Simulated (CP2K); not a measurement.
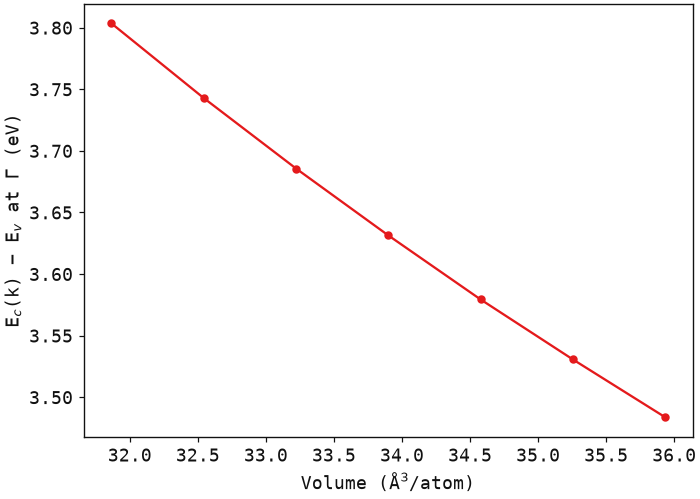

Lowest conduction level at Γ, counted from the valence-band top at Γ.

System: rocksalt NaI, space group Fm-3m (No. 225), 2 atoms in the primitive cell. The cell is scaled uniformly. Computed with CP2K 2026.2: PBE, POTENTIAL_UZH I GTH-PBE-q7, Na GTH-PBE-q9; TZVP-MOLOPT-PBE-GTH basis, no spin polarisation, no spin-orbit coupling, 7×7×7 k mesh.

> How does this level move from 31.87 Å³/atom to 35.93 Å³/atom?

Γ falls by 0.32 eV.

> What is the deformation potential dE/d ln V?

A straight line against ln V has a slope of −2.7 eV at Γ.

The values:
| volume | Γ (eV) |
| --- | --- |
| 31.87 Å³/atom | 3.80 |
| 32.54 Å³/atom | 3.74 |
| 33.22 Å³/atom | 3.69 |
| 33.90 Å³/atom | 3.63 |
| 34.58 Å³/atom | 3.58 |
| 35.25 Å³/atom | 3.53 |
| 35.93 Å³/atom | 3.48 |

The basis of atomic orbitals isn't converged, which shifts gaps and empty levels. Spin-orbit coupling is left out, which matters for I. LDA, GGA and most meta-GGA functionals understate gaps.

Timing: 7 timed runs behind this (PBE single point; inputs of 2 atoms) took 18 to 33 s of wall time each (median 23 s), on one thread of Arm Neoverse V2. Launch command of the longest: `OMP_NUM_THREADS=1 cp2k.psmp -i nai_scf.inp -o nai_scf.out`. The hosts were shared with other jobs.
